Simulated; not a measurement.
# Charge state 0 of Ir_Al in Al2O3 (R-3c)

One charge state (0) of a substitutional impurity in Al2O3 (R-3c), run in a cell of 80 host atoms with 1 Al taken out and 1 Ir put in.

Calculated with an electronic-structure code; plane-wave PAW DFT, PBEsol; relaxation and single points of a defect supercell.

## Step 1: Starting point

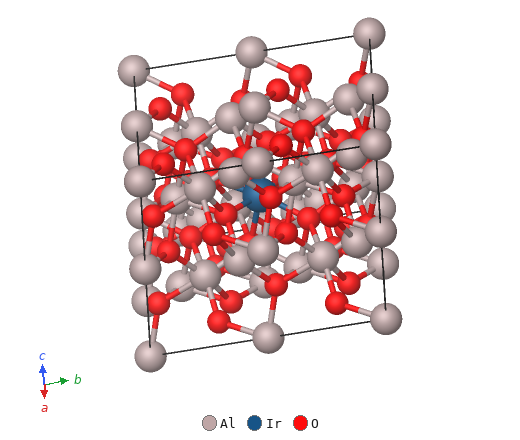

The cell as given, slightly off an axis (aluminium light grey, iridium blue, oxygen red). Bonds to atoms that aren't drawn are left out. Some periodic images of atoms are drawn too.

The cell holds 80 atoms: 31 Al, 1 Ir and 48 O. Cell: a = 10.280 Å, b = 10.280 Å, c = 10.280 Å, α = 55.3°, β = 55.3°, γ = 55.3°. It derives from Al2O3 (space group R-3c). Nearest the centre at fractional (0.426, 0.426, 0.426): Ir2 at 0.00 Å, O26 at 1.86 Å, O20 at 1.86 Å, O49 at 1.86 Å, O18 at 1.97 Å, O25 at 1.97 Å, O47 at 1.97 Å, Al1 at 2.66 Å.

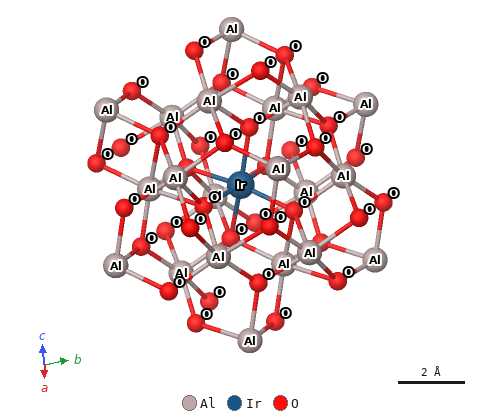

The atoms within 5 Å of the centre.

Coordinates:

```xyz
80
Lattice="4.7739 2.7562 8.6765 -4.7739 2.7562 8.6765 0.0000 -5.5124 8.6765" Properties=species:S:1:pos:R:3 pbc="T T T"
Al    0.0000    0.0000    8.4326
Ir    0.0000    0.0000   11.0896
Al    0.0000    0.0000    1.9252
Al    0.0000    0.0000    4.5822
O     0.9268   -1.3781    5.4228
O     1.6569    0.1136    7.5920
O    -1.6569   -0.1136    5.4228
O     0.7301    1.4917    5.4228
O    -0.7301   -1.4917    7.5920
O    -0.9268    1.3781    7.5920
Al    0.0000   -2.7562   12.7708
Al    0.0000   -2.7562   15.4279
Al    0.0000   -2.7562    6.2634
Al    0.0000   -2.7562    8.9205
O     0.9268   -4.1343    9.7611
O     1.6569   -2.6426   11.9302
O    -1.6569   -2.8698    9.7611
O     0.7301   -1.2645    9.7611
O    -0.7301   -4.2479   11.9302
O    -0.9268   -1.3781   11.9302
Al   -2.3869    1.3781   12.7708
Al   -2.3869    1.3781   15.4279
Al   -2.3869    1.3781    6.2634
Al   -2.3869    1.3781    8.9205
O    -1.4601    0.0000    9.7611
O    -0.7301    1.4917   11.9302
O    -4.0438    1.2645    9.7611
O    -1.6569    2.8698    9.7611
O    -3.1170   -0.1136   11.9302
O    -3.3137    2.7562   11.9302
Al   -2.3869   -1.3781   17.1091
Al   -2.3869   -1.3781   19.7662
Al   -2.3869   -1.3781   10.6017
Al   -2.3869   -1.3781   13.2588
O    -1.4601   -2.7562   14.0994
O    -0.7301   -1.2645   16.2685
O    -4.0438   -1.4917   14.0994
O    -1.6569    0.1136   14.0994
O    -3.1170   -2.8698   16.2685
O    -3.3137    0.0000   16.2685
Al    2.3869    1.3781   12.7708
Al    2.3869    1.3781   15.4279
Al    2.3869    1.3781    6.2634
Al    2.3869    1.3781    8.9205
O     3.3137    0.0000    9.7611
O     4.0438    1.4917   11.9302
O     0.7301    1.2645    9.7611
O     3.1170    2.8698    9.7611
O     1.6569   -0.1136   11.9302
O     1.4601    2.7562   11.9302
Al    2.3869   -1.3781   17.1091
Al    2.3869   -1.3781   19.7662
Al    2.3869   -1.3781   10.6017
Al    2.3869   -1.3781   13.2588
O     3.3137   -2.7562   14.0994
O     4.0438   -1.2645   16.2685
O     0.7301   -1.4917   14.0994
O     3.1170    0.1136   14.0994
O     1.6569   -2.8698   16.2685
O     1.4601    0.0000   16.2685
Al    0.0000    2.7562   17.1091
Al    0.0000    2.7562   19.7662
Al    0.0000    2.7562   10.6017
Al    0.0000    2.7562   13.2588
O     0.9268    1.3781   14.0994
O     1.6569    2.8698   16.2685
O    -1.6569    2.6426   14.0994
O     0.7301    4.2479   14.0994
O    -0.7301    1.2645   16.2685
O    -0.9268    4.1343   16.2685
Al    0.0000    0.0000   21.4474
Al    0.0000    0.0000   24.1045
Al    0.0000    0.0000   14.9400
Al    0.0000    0.0000   17.5970
O     0.9268   -1.3781   18.4376
O     1.6569    0.1136   20.6068
O    -1.6569   -0.1136   18.4376
O     0.7301    1.4917   18.4376
O    -0.7301   -1.4917   20.6068
O    -0.9268    1.3781   20.6068
```

Screening for the image-charge correction: ε∞ = (3.30, 3.30, 3.26), ε0 = (9.72, 9.72, 11.81), computed on the host (DFPT, PBEsol).

The cell's shortest repeat is 9.5 Å.

## Step 2: Geometry, PBEsol

Each atom starts 0.05 Å or so off its site in a random direction: a symmetric start keeps its symmetry, and would miss off-centre moves and Jahn–Teller distortions. Forces are taken at the zone centre alone.

q0.relax/input.yaml

```yaml
crystal:
  lattice:
    - [2.38693371, 1.37809682, 4.33826903]
    - [-2.38693371, 1.37809682, 4.33826903]
    - [0.0, -2.75619364, 4.33826903]
  atoms:
    - { symbol: Al, position: [0.64792089, 0.64792089, 0.64792089] }
    - { symbol: Al, position: [0.85207911, 0.85207911, 0.85207911] }
    - { symbol: Al, position: [0.14792089, 0.14792089, 0.14792089] }
    - { symbol: Al, position: [0.35207911, 0.35207911, 0.35207911] }
    - { symbol: O, position: [0.44414023, 0.05585977, 0.75] }
    - { symbol: O, position: [0.94414023, 0.25, 0.55585977] }
    - { symbol: O, position: [0.05585977, 0.75, 0.44414023] }
    - { symbol: O, position: [0.75, 0.44414023, 0.05585977] }
    - { symbol: O, position: [0.25, 0.55585977, 0.94414023] }
    - { symbol: O, position: [0.55585977, 0.94414023, 0.25] }
  supercell: [2, 2, 2]
  defects: [{ substitution: { at: 1, symbol: Ir } }]
basis:
  ecutwfc: 420
  xc_grid: 2
hamiltonian:
  xc: pbesol
kpoints:
  mp_grid: { grid: [1, 1, 1] }
scf:
  occupations: { method: fixed }
  max_iter: 60
output:
  forces: true
  charged_corrections: { epsilon: [3.3, 3.3, 3.26], static_epsilon: [9.72, 9.72, 11.81] }
relax:
  f_tol: 0.01
  max_steps: 80
  random_displacement: { amplitude: 0.05, seed: 3774 }
checkpoint:
  write: "../q0.relax.run"
  compress: false
  write_wavefunctions: true
  write_every: 100000
```

Started as:

```console
dft run input.yaml --threads 2 --pin off --max-ram 3768MiB --backend cpu --events-out ev --progress --plain --runs-dir out
```

Numbers of over 12 decimals in the logs are rounded to 6 here.

Output:

```text
[... repeated set-up lines and file paths are left out, and long positions are rounded to six places ...]
Engine: dft, aarch64-unknown-linux-gnu
Pseudopotentials: kind: paw
Pseudopotential: Al, paw, valence charge 3, recommended cutoff 420 eV (normal), Al.paw
Pseudopotential: Ir, paw, valence charge 17, recommended cutoff 420 eV (normal), Ir.paw
Pseudopotential: O, paw, valence charge 6, recommended cutoff 420 eV (normal), O.paw
Functional definition: PBEsol
  exchange = pbesol_x
  correlation = pbesol_c
Crystal: 80 atoms, lattice volume = 684.980 Å³
Basis set: ecut = 420 eV, 13367 PW (Γ), exchange–correlation on 144×144×144 points (8 copies of the dense FFT grid, shifted against one another)
Bands: 279, of which v1, the nominal top of the filled ones, is band 199 counted from 1 (198 counted from 0)
Symmetry: 1 space group operations
k-points: 1
Non-local potential: Al, projectors of the file, l = 0: 2, l = 1: 2, l = 2: 1
Non-local potential: Ir, projectors of the file, l = 0: 3, l = 1: 2, l = 2: 2, l = 3: 1
Non-local potential: O, projectors of the file, l = 0: 2, l = 1: 2, l = 2: 1
PAW form: soft (Blöchl's): semilocal exchange-correlation on the pseudo side does not see the compensation charge
PAW frozen core: Al, regenerated for the run's functional, and the local potential with it (the file was generated under x = pbe(κ = 0.804, μ = 0.219515), c = pbe(β = 0.066725))
PAW frozen core: Ir, regenerated for the run's functional, and the local potential with it (the file was generated under x = pbe(κ = 0.804, μ = 0.219515), c = pbe(β = 0.066725))
PAW frozen core: O, regenerated for the run's functional, and the local potential with it (the file was generated under x = pbe(κ = 0.804, μ = 0.219515), c = pbe(β = 0.066725))
PAW one-centre angular grid: Al, 110 points (default); XC on 64 Gauss nodes
PAW one-centre angular grid: Ir, 590 points (default); XC on 64 Gauss nodes
PAW one-centre angular grid: O, 110 points (default); XC on 64 Gauss nodes
Initial density: superposition of atomic densities (neutral atoms: chi_scale 0, normalization atom), corrected by the library's trained network
Initial wavefunctions: pseudopotential atomic-orbital guess
Functional: x = pbesol(κ = 0.804, μ = 0.123457), c = pbesol(β = 0.046)
SCF iter   1: F=—  HF=-55094.734768 eV  |F-HF|=—  |Δ(HF+E_count)|=         —  Δρ=1.72e-2  dr2=1.87e0  ethr=1.77e-3  ⟨swp⟩=5.0  Hψ=889  notcnv=0  defer=77
preconditioner: auto → Resta (q_TF=auto, 2.492 Å⁻¹)  ε∞=3.6  [insulator: Δε(μ)=3.776 eV  Ē_g=17.214 eV  n_scr=174 (ndim 8)  ℏωp=28.0 eV  f_vac=0.000  ε∞_Penn≈3.6]
SCF iter   2: F=—  HF=-55094.191885 eV  |F-HF|=—  |Δ(HF+E_count)|=   5.43e-1  Δρ=3.09e-3  dr2=5.59e-2  ethr=4.70e-4  ⟨swp⟩=3.0  Hψ=571  notcnv=0  defer=78
SCF iter   3: F=—  HF=-55094.183738 eV  |F-HF|=—  |Δ(HF+E_count)|=   8.15e-3  Δρ=1.71e-3  dr2=1.80e-2  ethr=1.41e-5  ⟨swp⟩=2.0  Hψ=485  notcnv=0  defer=78
SCF iter   4: F=—  HF=-55094.179587 eV  |F-HF|=—  |Δ(HF+E_count)|=   4.15e-3  Δρ=7.28e-4  dr2=3.34e-3  ethr=4.51e-6  ⟨swp⟩=2.0  Hψ=404  notcnv=0  defer=78
SCF iter   5: F=—  HF=-55094.178696 eV  |F-HF|=—  |Δ(HF+E_count)|=   8.92e-4  Δρ=1.70e-4  dr2=1.36e-4  ethr=8.40e-7  ⟨swp⟩=2.0  Hψ=402  notcnv=0  defer=78
SCF iter   6: F=—  HF=-55094.179353 eV  |F-HF|=—  |Δ(HF+E_count)|=   6.57e-4  Δρ=5.26e-5  dr2=1.32e-5  ethr=3.41e-8  ⟨swp⟩=2.0  Hψ=478  notcnv=0  defer=77
SCF iter   7: F=-55094.179350 eV  HF=-55094.179351 eV  |F-HF|=8.22e-7  |Δ(HF+E_count)|=   2.30e-6  Δρ=1.75e-5  dr2=1.54e-6  ethr=6.28e-10  ⟨swp⟩=4.0  Hψ=828  notcnv=0
SCF 1 converged in 7 iterations: F = -55094.179350 eV  dr2 = 1.54e-6
  greatest PAW one-centre occupation: 1.001 electrons in one spin orbital (limit 2), on the Ir atom at site 1 (counted from 0), in its partial waves of l = 1
relax step   1: F+E_penalty+E_count = -55094.17934971 eV  Δ(F+E_penalty+E_count) = +0.000e0 eV  max|allowed force component| = 4.803e0 eV/Å  Δτ_max = 0.0000 Å  (7 SCF iters, dr2 threshold 2.50e-6 eV, accepted)
[... the SCF cycles and remarks between the steps are left out from here to the last step ...]
relax step   2: F+E_penalty+E_count = -55096.64755675 eV  Δ(F+E_penalty+E_count) = -2.468e0 eV  max|allowed force component| = 1.207e0 eV/Å  Δτ_max = 0.1158 Å  (6 SCF iters, dr2 threshold 1.00e-4 eV, accepted)
relax step   3: F+E_penalty+E_count = -55097.36862891 eV  Δ(F+E_penalty+E_count) = -7.211e-1 eV  max|allowed force component| = 3.119e-1 eV/Å  Δτ_max = 0.0536 Å  (5 SCF iters, dr2 threshold 9.11e-5 eV, accepted)
relax step   4: F+E_penalty+E_count = -55097.37636943 eV  Δ(F+E_penalty+E_count) = -7.741e-3 eV  max|allowed force component| = 2.391e-2 eV/Å  Δτ_max = 0.0082 Å  (5 SCF iters, dr2 threshold 6.15e-6 eV, accepted)
SCF iter   1: F=—  HF=-55097.375897 eV  |F-HF|=—  |Δ(HF+E_count)|=         —  Δρ=1.34e-4  dr2=7.20e-5  ethr=3.59e-7  ⟨swp⟩=4.0  Hψ=543  notcnv=0  defer=78
SCF iter   2: F=—  HF=-55097.376551 eV  |F-HF|=—  |Δ(HF+E_count)|=   6.54e-4  Δρ=6.72e-5  dr2=1.86e-5  ethr=1.81e-8  ⟨swp⟩=2.0  Hψ=290  notcnv=0  defer=77
SCF iter   3: F=—  HF=-55097.376546 eV  |F-HF|=—  |Δ(HF+E_count)|=   4.55e-6  Δρ=2.38e-5  dr2=3.09e-6  ethr=4.67e-9  ⟨swp⟩=2.0  Hψ=388  notcnv=0  defer=77
SCF iter   4: F=—  HF=-55097.376546 eV  |F-HF|=—  |Δ(HF+E_count)|=   7.16e-7  Δρ=5.66e-6  dr2=1.70e-7  ethr=7.78e-10  ⟨swp⟩=2.0  Hψ=388  notcnv=0  defer=77
SCF iter   5: F=-55097.376546 eV  HF=-55097.376546 eV  |F-HF|=2.40e-8  |Δ(HF+E_count)|=   2.23e-8  Δρ=2.30e-6  dr2=3.10e-8  ethr=2.51e-11  ⟨swp⟩=4.0  Hψ=730  notcnv=0
SCF 5 converged in 5 iterations: F = -55097.376546 eV  dr2 = 3.10e-8
relax step   5: F+E_penalty+E_count = -55097.37654562 eV  Δ(F+E_penalty+E_count) = -1.762e-4 eV  max|allowed force component| = 8.712e-3 eV/Å  Δτ_max = 0.0019 Å  (5 SCF iters, accepted)
NSCF: frozen V_eff on 1 k-points
the band table was solved once a step of the walk had ended and its energy, with any forces and stress, was formed, with the checks that follow a solve (1431 applications of the Hamiltonian). They found nothing against the state; [...]
SCF converged after 5 iterations
Free energy (F): -55097.376546 eV
Harris-Foulkes:  -55097.376546 eV  (|F-HF|=2.40e-8)
Internal energy: -55097.376546 eV  (E = F + TS)
E sigma→0 (E₀):  -55097.376546 eV
Fermi energy:    9.954712 eV
--- Per-component energies (eV) ---
  E_band       = 240.989759
  E_kinetic    = 10033.004327
  E_local      = -18350.581109  (includes V_loc(G=0)·N_el)
  E_nonlocal   = 2683.013011
  E_hartree    = 6891.591828
  E_xc         = -5072.511864
  E_vxc        = -5809.610833  (∫ρ·V_xc dr)
  E_paw        = -30530.982437  (= ΣΔE_a)
  E_vpaw       = -2098.136589  (= ΣTr[D̂ρ^β])
  E_aug_tail   = 0.121312  (compensation charges beyond the density's cutoff)
  E_ewald      = -20753.584028
  E_core_change = 2.552414  (= ΣΔE_core)
  E_smearing   = -0.000000  (= −TS)
  E_closure    = -0.000000  (closes the sum)
  Σ components = -55097.376546   (vs F -55097.376546, Δ=0.00e0)
--- Forces (eV/Å), atoms counted from 1 ---
  atom   1  Al    -0.00030405    -0.00050837     0.00871255
  atom   2  Ir    -0.00044832     0.00009803    -0.00458292
  [... 15 atoms left out ...]
  atom  18  O      0.00202552    -0.00271100    -0.00150487
  [... 1 atom left out ...]
  atom  20  O      0.00104203     0.00025407    -0.00034230
  [... 4 atoms left out ...]
  atom  25  O     -0.00331319    -0.00003229    -0.00177132
  atom  26  O     -0.00020810    -0.00093773    -0.00095690
  [... 6 atoms left out ...]
  atom  33  Al     0.00085996     0.00018740    -0.00107252
  [... 13 atoms left out ...]
  atom  47  O      0.00149385     0.00352759    -0.00138610
  [... 1 atom left out ...]
  atom  49  O     -0.00106056     0.00078769    -0.00093338
  [... 3 atoms left out ...]
  atom  53  Al    -0.00030715     0.00010963    -0.00137913
  [... 27 atoms left out ...]
  max |Σ_I F_I| component: 4.38e-5 eV/Å
--- Band table (eV) ---
  k-point 0: bands = ["-81.6096", "-38.5786", "-38.5786", "-38.5673", [... 271 left out ...] "20.7341", "20.7342", "20.8422", "20.8423"]
--- Relaxed structure (5 steps of the walk, 5 accepted, 0 SCFs on fresh bases) ---
  F+E_penalty+E_count = -55097.37654562 eV   max|allowed force component| = 8.712e-3 eV/Å
  atoms:
    - { symbol: Al, position: [0.322692, 0.321304, 0.322794] }
    - { symbol: Ir, position: [0.423387, 0.422000, 0.423498] }
    [... 15 atoms left out ...]
    - { symbol: O, position: [0.376061, 0.208072, 0.533044] }
    [... 1 atom left out ...]
    - { symbol: O, position: [0.267415, 0.473147, 0.639364] }
    [... 4 atoms left out ...]
    - { symbol: O, position: [0.209455, 0.531552, 0.376175] }
    - { symbol: O, position: [0.474530, 0.637871, 0.267527] }
    [... 6 atoms left out ...]
    - { symbol: Al, position: [0.071745, 0.574783, 0.577812] }
    [... 13 atoms left out ...]
    - { symbol: O, position: [0.532930, 0.374677, 0.209568] }
    [... 1 atom left out ...]
    - { symbol: O, position: [0.639257, 0.266032, 0.474641] }
    [... 3 atoms left out ...]
    - { symbol: Al, position: [0.577700, 0.070370, 0.576273] }
    [... 27 atoms left out ...]
```

Run time: 40 s. Hardware: 2 threads of Arm Neoverse V2, shared host; peak memory 0.98 GiB; 79 s of CPU time.

The steps of the relaxation:

| step | energy less that of the first step (eV) | largest force component (eV/Å) |
| --- | --- | --- |
| 1 | 0.0000 | 4.8034 |
| 2 | -2.4682 | 1.2074 |
| 3 | -3.1893 | 0.3119 |
| 4 | -3.1970 | 0.0239 |
| 5 | -3.1972 | 0.0087 |

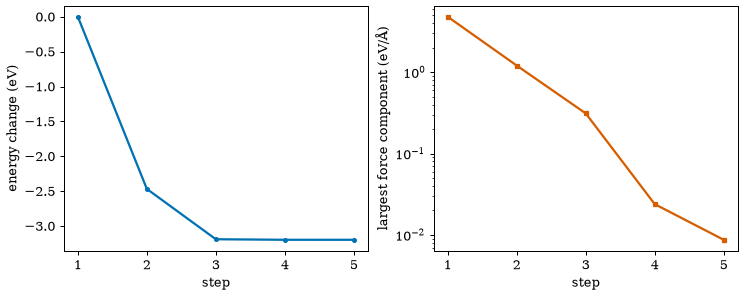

Energy and largest force along the relaxation.

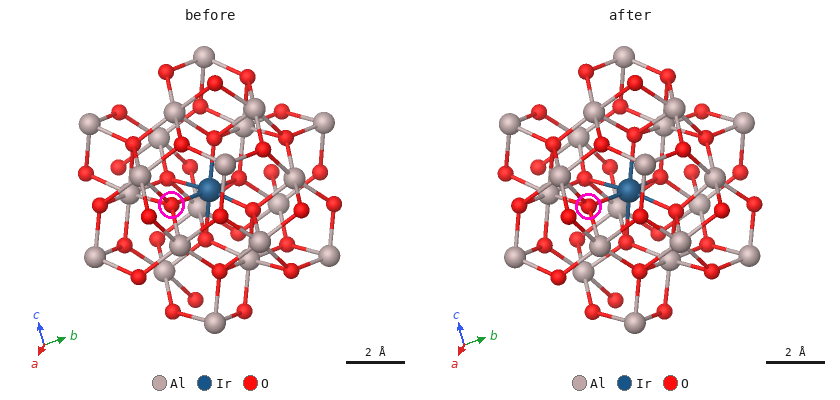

Before and after: the atoms that start within 5 Å of the centre. O49, which moves most, is ringed if it is among them.

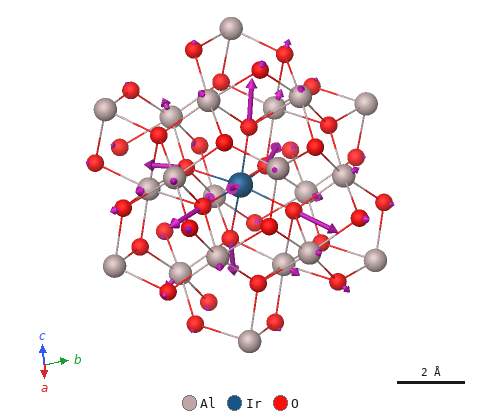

Displacements in the relaxation from the typed sites near the centre, exaggerated, the mean shift taken out; the longest in the cell stands for 0.12 Å.

The atoms that moved most (Å, from the sites as typed, ahead of the random displacement, the mean shift of all atoms taken out):

| atom | dx | dy | dz | length |
| --- | --- | --- | --- | --- |
| O49 | 0.118 | -0.003 | 0.039 | 0.125 |
| O20 | -0.062 | -0.101 | 0.039 | 0.125 |
| O26 | -0.056 | 0.104 | 0.039 | 0.125 |
| O18 | 0.065 | -0.059 | -0.071 | 0.113 |
| O47 | 0.019 | 0.086 | -0.071 | 0.113 |
| O25 | -0.084 | -0.027 | -0.071 | 0.113 |
| Ir2 | 0.000 | 0.000 | -0.084 | 0.084 |
| Al1 | 0.000 | 0.000 | -0.048 | 0.048 |

The largest force component ends at 0.0087 eV/Å, within the tolerance of 0.01 eV/Å. The energy fell by 3.20 eV, counted from the randomly displaced start.

Neighbours of Ir2 at the end:

| atom | distance (Å) |
| --- | --- |
| O20 | 2.023 |
| O49 | 2.023 |
| O26 | 2.023 |
| O18 | 2.029 |
| O25 | 2.029 |
| O47 | 2.029 |
| Al1 | 2.621 |
| Al53 | 2.811 |
| Al63 | 2.811 |
| Al33 | 2.812 |

(Part 1 of 2 ends here.)

[Logs are printed without paths, hosts, clocks, repeated set-up lines and the standing remarks that a program may print on its own settings, such as how far it seeks lower states.]

[Hosts, paths, dates, database ids (printed as entryN), source tags and the programs' standing remarks are cut or masked in the printed files.]

[A defect's name tells the site on which it was built; relaxed atoms can leave that site.]

[For some hosts the program warned that the k-mesh of the response run may be too coarse for force constants and the static dielectric constant; such warnings are not shown here.]
